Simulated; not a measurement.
# Sr_i in SrO: formation energy and charge states

A Sr interstitial, placed in a void with 8 neighbours (Sr_i) in SrO (Fm3̄m), in a supercell of 54 atoms, by PBEsol, at geometries from r²SCAN. Formation energies are given under O-rich conditions. The solid line is the lowest formation energy, dotted lines continue each charge state, and the slope is the charge.

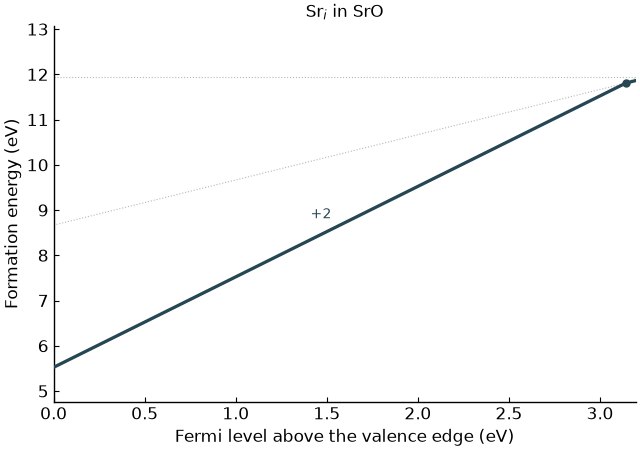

## Exercises

1. Which charge state is the lowest with the Fermi level 2.6 eV above the valence edge, and what does the defect cost there?
2. Where is the level ε(+2/+1)?
3. Does it act as a donor or an acceptor when the Fermi level is in the middle of the gap?

## Answers

1. +2, at 10.72 eV.
2. 3.14 eV above the valence edge, which is 0.05 eV below the conduction edge.
3. As a donor: it is positively charged.

Levels within about 0.2 eV of a band edge can't be told from shallow ones in a cell of 54 atoms. Charge states from +2 to −1 were run. In charge state −1 carriers would sit in a band of the host, so it is left out. Only this site was run; in some charge states another one may be lower. The corrections for finite cell size reach 1.29 eV. PBEsol gives a gap of 3.20 eV, probably less than the measured one, and it can misplace deep levels by several tenths of an eV. Each limit is set by that element alone; where another compound of these elements is stable, the true range is narrower.

Values given without a source come from calculations.

Wall times in the study that this comes from, which may hold more runs than are used here, all on 8 threads of Arm Neoverse N1, shared host:

| run | level | formula | atoms | charge | k-mesh | cutoff | wall time |
| --- | --- | --- | --- | --- | --- | --- | --- |
| SCF | PBEsol, spin-polarised | Sr28O27 | 55 | -1 | 1×1×1 | 420 eV | 60 s |
| SCF | PBEsol | Sr28O27 | 55 | 0 | 1×1×1 | 420 eV | 25 s |
| SCF | PBEsol, spin-polarised | Sr28O27 | 55 | +1 | 1×1×1 | 420 eV | 52 s |
| SCF | PBEsol | Sr28O27 | 55 | +2 | 1×1×1 | 420 eV | 26 s |
| SCF | PBEsol, spin-polarised | Sr28O27 | 55 | 0 | 1×1×1 | 420 eV | 60 s |
| SCF and bands | PBEsol | SrO | 2 | 0 | 3×3×3 | 420 eV | 1.3 s |
| place-levels (post-processing) | PBEsol | Sr28O27 | 55 | 0 | – | – | 0.45 s |

Each time is that of one step. Some steps read the files of earlier runs, which need not all be listed here.
